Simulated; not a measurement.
**Geometry relaxation, with input and output: WI$_{2}$O$_{2}$ (part 1 of 2)**

The run: geometry relaxation of WI$_{2}$O$_{2}$ (5 atoms in the cell). Method and program: DFT PBEsol, scalar-relativistic, plane waves, PAW, no spin polarisation.

The structure derives from an entry of the Crystallography Open Database.

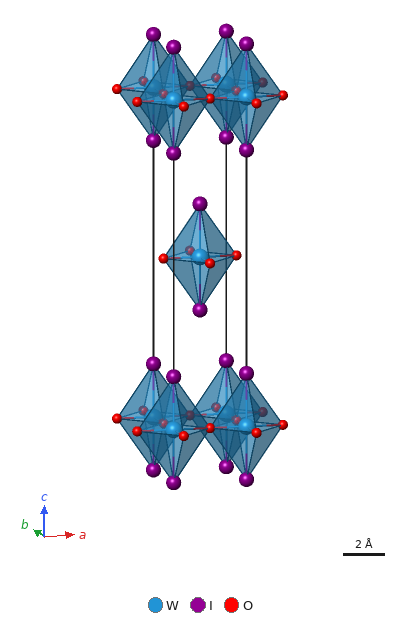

Fig. 1: The structure as given in the input (polyhedral view of the cell 2 times as large as that of the calculation, set on its symmetry axes, seen slightly off an axis; polyhedra are completed across the faces of the cell). An atom can appear more than once, as a periodic image.

Input file:
```yaml
crystal:
  lattice:
    - [-1.8742, 1.95245, 8.31415]
    - [1.8742, -1.95245, 8.31415]
    - [1.8742, 1.95245, -8.31415]
  atoms:
    - { symbol: W, position: [0.0, 0.0, 0.0] }
    - { symbol: I, position: [0.16072, 0.16072, 0.0] }
    - { symbol: I, position: [0.83928, 0.83928, 0.0] }
    - { symbol: O, position: [0.5, 0.0, 0.5] }
    - { symbol: O, position: [0.0, 0.5, 0.5] }
basis:
  ecutwfc: 420
kpoints:
  mp_grid: { grid: [14, 14, 14] }
hamiltonian:
  xc: pbesol
scf:
  occupations: { method: gaussian, width: 0.1 }
output:
  forces: true
  stress: true
  eigenvalues: true
  write_density: true
  write_potential: true
  elf: true
  volumetric_format: npy
relax:
  adjacent_minimum: "off"
  f_tol: 0.005
  max_steps: 80
  cell: { stress_tol: 0.05 }
```

Run on 1 thread of Arm Neoverse V1, 24 GiB of memory available, shared host.

Command:
```bash
dft run input.yaml --threads 1 --pin off --max-ram 2560MiB --backend cpu --events-out ev --progress --plain --runs-dir out
```

Log:
```
basis.fft_grid_basis auto: the FFT boxes are laid along the combinations [[1, -1, 0], [0, 1, 0], [0, 1, 1]] of the cell's own vectors, 5.413, 8.744 and 3.748 Å long. The dense box has 40×60×27 points. Along the cell's own vectors, as sized, it would have 60×60×60, 3.33 times as many. Of the 8 symmetry operations that the crystal satisfies within crystal.symmetry.tolerance (time reversal apart; of a slab, those that keep its plane) the dense box along the cell's own vectors carries 8, and the one as laid loses 6 of those. basis.fft_grid_basis: typed keeps the cell's own vectors: state it where this run's energies or levels are differenced outside the engine with another run's, or held beside a run that keeps those vectors. Those combinations have planes normal to reciprocal vector 3, as the cell's own vectors have. Each planar average written beside output.write_density, output.write_potential has a row for each plane of the box: 27. The volumetric files lie along those combinations, not along the cell's own vectors: a cube or XSF file states them, and fields.json those of NumPy files.
Engine: dft, aarch64-unknown-linux-gnu
Pseudopotentials: kind: paw
Pseudopotential: W, paw, valence charge 14, recommended cutoff 420 eV (normal), W.paw
Pseudopotential: I, paw, valence charge 17, recommended cutoff 420 eV (normal), I.paw
Pseudopotential: O, paw, valence charge 6, recommended cutoff 420 eV (normal), O.paw
Functional definition: PBEsol
  exchange = pbesol_x
  correlation = pbesol_c
Crystal: 5 atoms, lattice volume = 121.695 Å³
Basis set: ecut = 420 eV, 2383 PW (Γ), FFT grids on a1−a2, a2, a2+a3, exchange–correlation on 80×120×54 points (8 copies of the dense FFT grid, shifted against one another)
Bands: 36, of which v1, the nominal top of the filled ones, is band 30 counted from 1 (29 counted from 0)
Symmetry: 8 space group operations
Space group: Immm (ITA 71), of the structure as read, at distance tolerance 5.0e-5 Å
k-points: 428 of 2744
Non-local potential: W, projectors of the file, l = 0: 3, l = 1: 2, l = 2: 2, l = 3: 1
Non-local potential: I, projectors of the file, l = 0: 2, l = 1: 2, l = 2: 2, l = 3: 2
Non-local potential: O, projectors of the file, l = 0: 2, l = 1: 2, l = 2: 1
PAW form: soft (Blöchl's): semilocal exchange-correlation on the pseudo side does not see the compensation charge
PAW frozen core: W, regenerated for the run's functional, and the local potential with it (the file was generated under x = pbe(κ = 0.804, μ = 0.2195149727645171), c = pbe(β = 0.06672455060314922))
PAW frozen core: I, regenerated for the run's functional, and the local potential with it (the file was generated under x = pbe(κ = 0.804, μ = 0.2195149727645171), c = pbe(β = 0.06672455060314922))
PAW frozen core: O, regenerated for the run's functional, and the local potential with it (the file was generated under x = pbe(κ = 0.804, μ = 0.2195149727645171), c = pbe(β = 0.06672455060314922))
PAW one-centre angular grid: W, 590 points (default); XC on 64 Gauss nodes
PAW one-centre angular grid: I, 590 points (default); XC on 64 Gauss nodes
PAW one-centre angular grid: O, 110 points (default); XC on 64 Gauss nodes
Initial density: superposition of atomic densities (neutral atoms: chi_scale 0, normalization atom), corrected by the library's trained network
Initial wavefunctions: pseudopotential atomic-orbital guess
Functional: x = pbesol(κ = 0.804, μ = 0.12345679012345678), c = pbesol(β = 0.046)
SCF iter   1: F=—  HF=-26244.022019 eV  |F-HF|=—  |Δ(HF+E_count)|=         —  Δρ=1.15e-2  dr2=1.97e-1  ethr=1.77e-3  ⟨swp⟩=7.2  Hψ=68229  notcnv=0
preconditioner: auto → LDOS  [metal: Δε(μ)=0.006 eV  Ē_g=10.018 eV  σ=0.100 eV  W_gap=0.04  n_scr=26 (ndim 8)  ℏωp=19.0 eV  f_vac=0.100  D(μ)=0.61/eV (n_scr^D=2)  β→1.0]
SCF iter   2: F=—  HF=-26244.238367 eV  |F-HF|=—  |Δ(HF+E_count)|=   2.16e-1  Δρ=3.01e-2  dr2=1.26e0  ethr=3.29e-4  ⟨swp⟩=3.0  Hψ=29757  notcnv=0  defer=809  recentre
SCF iter   3: F=—  HF=-26243.987388 eV  |F-HF|=—  |Δ(HF+E_count)|=   2.51e-1  Δρ=2.43e-3  dr2=6.05e-3  ethr=3.29e-4  ⟨swp⟩=2.7  Hψ=28069  notcnv=0  defer=600
SCF iter   4: F=—  HF=-26243.986995 eV  |F-HF|=—  |Δ(HF+E_count)|=   3.93e-4  Δρ=1.43e-3  dr2=2.67e-3  ethr=1.01e-5  ⟨swp⟩=2.0  Hψ=22264  notcnv=0  defer=668
SCF iter   5: F=—  HF=-26243.986557 eV  |F-HF|=—  |Δ(HF+E_count)|=   4.38e-4  Δρ=1.97e-4  dr2=3.38e-5  ethr=4.46e-6  ⟨swp⟩=2.0  Hψ=19694  notcnv=0  defer=668
SCF iter   6: F=—  HF=-26243.986545 eV  |F-HF|=—  |Δ(HF+E_count)|=   1.22e-5  Δρ=1.02e-4  dr2=1.05e-5  ethr=5.64e-8  ⟨swp⟩=2.0  Hψ=21805  notcnv=0  defer=670
SCF iter   7: F=—  HF=-26243.986546 eV  |F-HF|=—  |Δ(HF+E_count)|=   9.17e-7  Δρ=2.92e-5  dr2=1.71e-6  ethr=1.74e-8  ⟨swp⟩=2.0  Hψ=21270  notcnv=0  defer=670
SCF iter   8: F=-26243.986546 eV  HF=-26243.986546 eV  |F-HF|=3.67e-9  |Δ(HF+E_count)|=   1.85e-7  Δρ=8.44e-6  dr2=7.57e-8  ethr=1.67e-10  ⟨swp⟩=15.7  Hψ=120090  notcnv=0
SCF 1 converged in 8 iterations: F = -26243.986546 eV  dr2 = 7.57e-8
  greatest PAW one-centre occupation: 1.000 electrons in one spin orbital (limit 2), on the W atom at site 0 (counted from 0), in its partial waves of l = 0
relax step   1: F+E_penalty+E_count = -26243.98654592 eV  Δ(F+E_penalty+E_count) = +0.000e0 eV  max|allowed force component| = 1.989e-1 eV/Å  Δτ_max = 0.0000 Å  P = -1.372 GPa  Ω = 121.695 Å³  (8 SCF iters, dr2 threshold 1.00e-7 eV, accepted)
Crystal: 5 atoms, lattice volume = 120.154 Å³
Basis set: ecut = 420 eV, 2357 PW (Γ), FFT grids on a1−a2, a2, a2+a3, exchange–correlation on 80×120×54 points (8 copies of the dense FFT grid, shifted against one another)
Initial density: handed on by an earlier stage of this run
Initial wavefunctions: those handed on with the density
iter 1 solved again at ethr=5.88e-5 eV; its pass at ethr=3.10e-3 eV (dr2=3.53e-2 eV) is discarded
SCF iter   1: F=—  HF=-26244.108353 eV  |F-HF|=—  |Δ(HF+E_count)|=         —  Δρ=5.44e-3  dr2=3.56e-2  ethr=5.88e-5  ⟨swp⟩=1.8  Hψ=85934  notcnv=0
preconditioner: auto → LDOS  [metal: Δε(μ)=0.002 eV  Ē_g=10.200 eV  σ=0.100 eV  W_gap=0.01  n_scr=26 (ndim 8)  ℏωp=19.2 eV  f_vac=0.088  D(μ)=1.00/eV (n_scr^D=2)  β→1.0]
SCF iter   2: F=—  HF=-26244.126548 eV  |F-HF|=—  |Δ(HF+E_count)|=   1.82e-2  Δρ=9.24e-3  dr2=1.57e-1  ethr=5.88e-5  ⟨swp⟩=3.6  Hψ=36275  notcnv=0  defer=1  recentre
SCF iter   3: F=—  HF=-26244.102771 eV  |F-HF|=—  |Δ(HF+E_count)|=   2.38e-2  Δρ=2.56e-3  dr2=9.56e-3  ethr=5.88e-5  ⟨swp⟩=2.2  Hψ=27046  notcnv=0  defer=408
SCF iter   4: F=—  HF=-26244.101258 eV  |F-HF|=—  |Δ(HF+E_count)|=   1.51e-3  Δρ=2.52e-4  dr2=6.77e-5  ethr=1.59e-5  ⟨swp⟩=2.0  Hψ=19677  notcnv=0  defer=408
SCF iter   5: F=—  HF=-26244.101233 eV  |F-HF|=—  |Δ(HF+E_count)|=   2.42e-5  Δρ=1.06e-4  dr2=1.70e-5  ethr=1.13e-7  ⟨swp⟩=2.0  Hψ=21740  notcnv=0  defer=408
SCF iter   6: F=—  HF=-26244.101233 eV  |F-HF|=—  |Δ(HF+E_count)|=   5.23e-7  Δρ=3.65e-5  dr2=1.08e-6  ethr=2.83e-8  ⟨swp⟩=2.0  Hψ=18635  notcnv=0  defer=408
SCF iter   7: F=-26244.101233 eV  HF=-26244.101233 eV  |F-HF|=3.15e-8  |Δ(HF+E_count)|=   3.43e-7  Δρ=9.73e-6  dr2=6.34e-8  ethr=8.33e-10  ⟨swp⟩=16.9  Hψ=127277  notcnv=0
SCF 2 converged in 7 iterations: F = -26244.101233 eV  dr2 = 6.34e-8
relax step   2: F+E_penalty+E_count = -26244.10123328 eV  Δ(F+E_penalty+E_count) = -1.147e-1 eV  max|allowed force component| = 1.490e-1 eV/Å  Δτ_max = 0.0121 Å  P = -0.131 GPa  Ω = 120.154 Å³  energy of the carried Pulay correction = +2.194e-3 eV  (7 SCF iters, dr2 threshold 5.00e-7 eV, accepted)
Crystal: 5 atoms, lattice volume = 121.235 Å³
Basis set: ecut = 420 eV, 2365 PW (Γ), FFT grids on a1−a2, a2, a2+a3, exchange–correlation on 80×120×54 points (8 copies of the dense FFT grid, shifted against one another)
iter 1 solved again at ethr=2.81e-5 eV; its pass at ethr=3.10e-3 eV (dr2=1.68e-2 eV) is discarded
SCF iter   1: F=—  HF=-26244.104486 eV  |F-HF|=—  |Δ(HF+E_count)|=         —  Δρ=2.18e-3  dr2=1.74e-2  ethr=2.81e-5  ⟨swp⟩=1.7  Hψ=79062  notcnv=0
preconditioner: auto → LDOS  [metal: Δε(μ)=0.008 eV  Ē_g=10.197 eV  σ=0.100 eV  W_gap=0.05  n_scr=26 (ndim 8)  ℏωp=19.1 eV  f_vac=0.094  D(μ)=1.01/eV (n_scr^D=2)  β→1.0]
SCF iter   2: F=—  HF=-26244.113609 eV  |F-HF|=—  |Δ(HF+E_count)|=   9.12e-3  Δρ=4.10e-3  dr2=9.82e-2  ethr=2.81e-5  ⟨swp⟩=2.6  Hψ=30517  notcnv=0  recentre
SCF iter   3: F=—  HF=-26244.102695 eV  |F-HF|=—  |Δ(HF+E_count)|=   1.09e-2  Δρ=7.91e-4  dr2=1.50e-3  ethr=2.81e-5  ⟨swp⟩=3.0  Hψ=33784  notcnv=0
SCF iter   4: F=—  HF=-26244.102573 eV  |F-HF|=—  |Δ(HF+E_count)|=   1.22e-4  Δρ=3.29e-4  dr2=1.24e-4  ethr=2.51e-6  ⟨swp⟩=1.9  Hψ=18410  notcnv=0  defer=2
SCF iter   5: F=—  HF=-26244.102518 eV  |F-HF|=—  |Δ(HF+E_count)|=   5.48e-5  Δρ=4.25e-5  dr2=1.13e-6  ethr=2.06e-7  ⟨swp⟩=2.0  Hψ=21234  notcnv=0  defer=2
SCF iter   6: F=-26244.102518 eV  HF=-26244.102518 eV  |F-HF|=5.14e-8  |Δ(HF+E_count)|=   2.65e-7  Δρ=8.12e-6  dr2=8.23e-8  ethr=8.33e-10  ⟨swp⟩=14.9  Hψ=125204  notcnv=0
SCF 3 converged in 6 iterations: F = -26244.102518 eV  dr2 = 8.23e-8
relax step   3: F+E_penalty+E_count = -26244.10251828 eV  Δ(F+E_penalty+E_count) = -1.285e-3 eV  max|allowed force component| = 6.650e-2 eV/Å  Δτ_max = 0.0411 Å  P = +0.163 GPa  Ω = 121.235 Å³  energy of the carried Pulay correction = +6.523e-4 eV  (6 SCF iters, dr2 threshold 5.00e-7 eV, accepted)
Crystal: 5 atoms, lattice volume = 120.982 Å³
Basis set: ecut = 420 eV, 2361 PW (Γ), FFT grids on a1−a2, a2, a2+a3, exchange–correlation on 80×120×54 points (8 copies of the dense FFT grid, shifted against one another)
iter 1 solved again at ethr=3.46e-6 eV; its pass at ethr=3.10e-3 eV (dr2=2.08e-3 eV) is discarded
SCF iter   1: F=—  HF=-26244.103704 eV  |F-HF|=—  |Δ(HF+E_count)|=         —  Δρ=6.81e-4  dr2=1.84e-3  ethr=3.46e-6  ⟨swp⟩=2.4  Hψ=77625  notcnv=0
preconditioner: auto → LDOS  [metal: Δε(μ)=0.001 eV  Ē_g=10.196 eV  σ=0.100 eV  W_gap=0.01  n_scr=26 (ndim 8)  ℏωp=19.1 eV  f_vac=0.092  D(μ)=1.01/eV (n_scr^D=2)  β→1.0]
SCF iter   2: F=—  HF=-26244.104515 eV  |F-HF|=—  |Δ(HF+E_count)|=   8.11e-4  Δρ=1.21e-3  dr2=9.15e-3  ethr=3.07e-6  ⟨swp⟩=2.3  Hψ=29066  notcnv=0  recentre
SCF iter   3: F=—  HF=-26244.103519 eV  |F-HF|=—  |Δ(HF+E_count)|=   9.95e-4  Δρ=2.23e-4  dr2=1.23e-4  ethr=3.07e-6  ⟨swp⟩=2.6  Hψ=27908  notcnv=0
SCF iter   4: F=—  HF=-26244.103482 eV  |F-HF|=—  |Δ(HF+E_count)|=   3.69e-5  Δρ=1.04e-4  dr2=1.23e-5  ethr=2.06e-7  ⟨swp⟩=2.0  Hψ=16931  notcnv=0
SCF iter   5: F=-26244.103480 eV  HF=-26244.103480 eV  |F-HF|=1.45e-8  |Δ(HF+E_count)|=   2.15e-6  Δρ=1.06e-5  dr2=8.49e-8  ethr=5.09e-10  ⟨swp⟩=11.4  Hψ=127170  notcnv=0
SCF 4 converged in 5 iterations: F = -26244.103480 eV  dr2 = 8.49e-8
relax step   4: F+E_penalty+E_count = -26244.10348033 eV  Δ(F+E_penalty+E_count) = -9.620e-4 eV  max|allowed force component| = 2.952e-3 eV/Å  Δτ_max = 0.0129 Å  P = -0.030 GPa  Ω = 120.982 Å³  energy of the carried Pulay correction = +1.012e-3 eV  (5 SCF iters, dr2 threshold 3.05e-7 eV, accepted)
Basis set: ecut = 420 eV, 2361 PW (Γ), FFT grids on a1−a2, a2, a2+a3, exchange–correlation on 72×120×54 points (8 copies of the dense FFT grid, shifted against one another)
Initial wavefunctions: pseudopotential atomic-orbital guess (no wavefunctions were taken with the density)
iter 1 solved again at ethr=4.66e-7 eV; its pass at ethr=3.10e-3 eV (dr2=2.80e-4 eV) is discarded
SCF iter   1: F=—  HF=-26244.101183 eV  |F-HF|=—  |Δ(HF+E_count)|=         —  Δρ=3.72e-4  dr2=6.26e-6  ethr=4.66e-7  ⟨swp⟩=3.1  Hψ=106567  notcnv=0
preconditioner: auto → LDOS  [metal: Δε(μ)=0.000 eV  Ē_g=10.195 eV  σ=0.100 eV  W_gap=0.00  n_scr=26 (ndim 8)  ℏωp=19.1 eV  f_vac=0.092  D(μ)=1.02/eV (n_scr^D=2)  β→1.0]
SCF iter   2: F=—  HF=-26244.103766 eV  |F-HF|=—  |Δ(HF+E_count)|=   2.58e-3  Δρ=3.31e-5  dr2=1.51e-6  ethr=1.04e-8  ⟨swp⟩=2.6  Hψ=23097  notcnv=0
SCF iter   3: F=—  HF=-26244.103766 eV  |F-HF|=—  |Δ(HF+E_count)|=   4.73e-7  Δρ=4.21e-5  dr2=2.40e-6  ethr=2.51e-9  ⟨swp⟩=2.1  Hψ=22163  notcnv=0
SCF iter   4: F=—  HF=-26244.103766 eV  |F-HF|=—  |Δ(HF+E_count)|=   7.09e-9  Δρ=1.01e-5  dr2=1.55e-7  ethr=2.51e-9  ⟨swp⟩=2.0  Hψ=20517  notcnv=0
SCF iter   5: F=—  HF=-26244.103766 eV  |F-HF|=—  |Δ(HF+E_count)|=   5.67e-9  Δρ=6.13e-6  dr2=4.87e-8  ethr=2.59e-10  ⟨swp⟩=2.0  Hψ=20334  notcnv=0
SCF iter   6: F=—  HF=-26244.103766 eV  |F-HF|=—  |Δ(HF+E_count)|=   5.76e-9  Δρ=7.75e-7  dr2=1.45e-9  ethr=8.12e-11  ⟨swp⟩=2.0  Hψ=20142  notcnv=0
SCF iter   7: F=-26244.103766 eV  HF=-26244.103766 eV  |F-HF|=1.27e-10  |Δ(HF+E_count)|=   1.13e-9  Δρ=1.80e-7  dr2=4.96e-11  ethr=1.00e-12  ⟨swp⟩=7.8  Hψ=93936  notcnv=0
SCF 5 converged in 7 iterations: F = -26244.103766 eV  dr2 = 4.96e-11
relax step   5: F+E_penalty+E_count = -26244.10376600 eV  Δ(F+E_penalty+E_count) = -2.857e-4 eV  max|allowed force component| = 3.038e-3 eV/Å  Δτ_max = 0.0000 Å  P = -0.030 GPa  Ω = 120.982 Å³  stress off target by 1.04e-1 GPa  SCF on the basis re-selected at this cell (its energy is not comparable with the rows above)  (7 SCF iters)
basis re-selected at this cell: Δ(F+E_penalty+E_count) = -2.857e-4 eV, ΔP = +0.000 GPa vs the last step (what re-selecting the basis moved, of the pressure what is left beyond the Pulay correction that the steps carried, after the strain that the cell walked since its last selection, with what the two solves' SCF thresholds leave and, on support functions, any second-order correction that the steps lacked; it is no measure of the basis error at this ecutwfc). The dense FFT grid was sized anew with the basis: this SCF ran on 36×60×27 points, the steps before it on 40×60×27, so part of this shift can come from that change (see relax.cell in the input reference). This SCF's stress stands 1.04e-1 GPa from its target on what of the cell is left free (relax.cell.stress_tol is 5.00e-2 GPa) and its largest allowed force component is 3.04e-3 eV/Å (relax.f_tol is 5.00e-3 eV/Å): not within both, so this SCF does not close the relaxation
Crystal: 5 atoms, lattice volume = 121.101 Å³
iter 1 solved again at ethr=1.42e-7 eV; its pass at ethr=3.10e-3 eV (dr2=8.49e-5 eV) is discarded
SCF iter   1: F=—  HF=-26244.103668 eV  |F-HF|=—  |Δ(HF+E_count)|=         —  Δρ=1.61e-4  dr2=6.58e-5  ethr=1.42e-7  ⟨swp⟩=3.0  Hψ=78199  notcnv=0
preconditioner: auto → LDOS  [metal: Δε(μ)=0.003 eV  Ē_g=10.195 eV  σ=0.100 eV  W_gap=0.02  n_scr=26 (ndim 8)  ℏωp=19.1 eV  f_vac=0.093  D(μ)=1.02/eV (n_scr^D=2)  β→1.0]
SCF iter   2: F=—  HF=-26244.103658 eV  |F-HF|=—  |Δ(HF+E_count)|=   9.54e-6  Δρ=2.15e-4  dr2=2.88e-4  ethr=1.10e-7  ⟨swp⟩=3.2  Hψ=33030  notcnv=0
SCF iter   3: F=—  HF=-26244.103628 eV  |F-HF|=—  |Δ(HF+E_count)|=   3.05e-5  Δρ=5.29e-5  dr2=8.35e-6  ethr=1.10e-7  ⟨swp⟩=2.9  Hψ=30751  notcnv=0
SCF iter   4: F=—  HF=-26244.103627 eV  |F-HF|=—  |Δ(HF+E_count)|=   1.19e-6  Δρ=2.81e-5  dr2=1.15e-6  ethr=1.39e-8  ⟨swp⟩=2.0  Hψ=17575  notcnv=0
SCF iter   5: F=-26244.103626 eV  HF=-26244.103626 eV  |F-HF|=3.10e-9  |Δ(HF+E_count)|=   2.13e-7  Δρ=2.95e-6  dr2=8.37e-9  ethr=4.54e-11  ⟨swp⟩=9.6  Hψ=116724  notcnv=0
SCF 6 converged in 5 iterations: F = -26244.103626 eV  dr2 = 8.37e-9
relax step   6: F+E_penalty+E_count = -26244.10362640 eV  Δ(F+E_penalty+E_count) = +1.396e-4 eV  max|allowed force component| = 1.381e-3 eV/Å  Δτ_max = 0.0033 Å  P = -0.009 GPa  Ω = 121.101 Å³  energy of the carried Pulay correction = -1.756e-4 eV  (5 SCF iters, dr2 threshold 2.72e-8 eV, accepted)
iter 1 solved again at ethr=4.64e-7 eV; its pass at ethr=3.10e-3 eV (dr2=2.78e-4 eV) is discarded
SCF iter   1: F=—  HF=-26244.103851 eV  |F-HF|=—  |Δ(HF+E_count)|=         —  Δρ=7.17e-6  dr2=1.42e-8  ethr=4.64e-7  ⟨swp⟩=3.1  Hψ=106531  notcnv=0
eigensolver tolerance schedule: the retry pair's looser diagonalisation over-reported the residual by 19573.37 of it (diagonalisation noise at an unbounded share of the residual, at the tolerance the schedule requests for it); recorded, not acted on — ethr = c·dr2/N_el stays at c = 1.0e-1
preconditioner: auto → LDOS  [metal: Δε(μ)=0.003 eV  Ē_g=10.196 eV  σ=0.100 eV  W_gap=0.02  n_scr=26 (ndim 8)  ℏωp=19.1 eV  f_vac=0.093  D(μ)=1.02/eV (n_scr^D=2)  β→1.0]
SCF iter   2: F=—  HF=-26244.103817 eV  |F-HF|=—  |Δ(HF+E_count)|=   3.43e-5  Δρ=2.68e-6  dr2=7.83e-9  ethr=2.37e-11  ⟨swp⟩=3.8  Hψ=37092  notcnv=0
SCF iter   3: F=—  HF=-26244.103817 eV  |F-HF|=—  |Δ(HF+E_count)|=   1.16e-9  Δρ=1.82e-6  dr2=4.58e-9  ethr=1.31e-11  ⟨swp⟩=2.1  Hψ=22737  notcnv=0
SCF iter   4: F=—  HF=-26244.103817 eV  |F-HF|=—  |Δ(HF+E_count)|=  7.06e-10  Δρ=3.77e-7  dr2=2.89e-10  ethr=7.63e-12  ⟨swp⟩=2.0  Hψ=20709  notcnv=0
SCF iter   5: F=-26244.103817 eV  HF=-26244.103817 eV  |F-HF|=2.55e-11  |Δ(HF+E_count)|=  5.82e-11  Δρ=1.82e-7  dr2=3.62e-11  ethr=1.00e-12  ⟨swp⟩=7.9  Hψ=91883  notcnv=0
SCF 7 converged in 5 iterations: F = -26244.103817 eV  dr2 = 3.62e-11
relax step   7: F+E_penalty+E_count = -26244.10381684 eV  Δ(F+E_penalty+E_count) = -1.904e-4 eV  max|allowed force component| = 1.369e-3 eV/Å  Δτ_max = 0.0000 Å  P = -0.007 GPa  Ω = 121.101 Å³  stress off target by 1.89e-2 GPa  SCF on the basis re-selected at this cell (its energy is not comparable with the rows above)  (5 SCF iters)
```

Run time: the PBEsol cell relaxation behind this (5 atoms in its input) took 20 min of wall time on one thread of Arm Neoverse V1. The machine was shared with other jobs. The program was a development build.
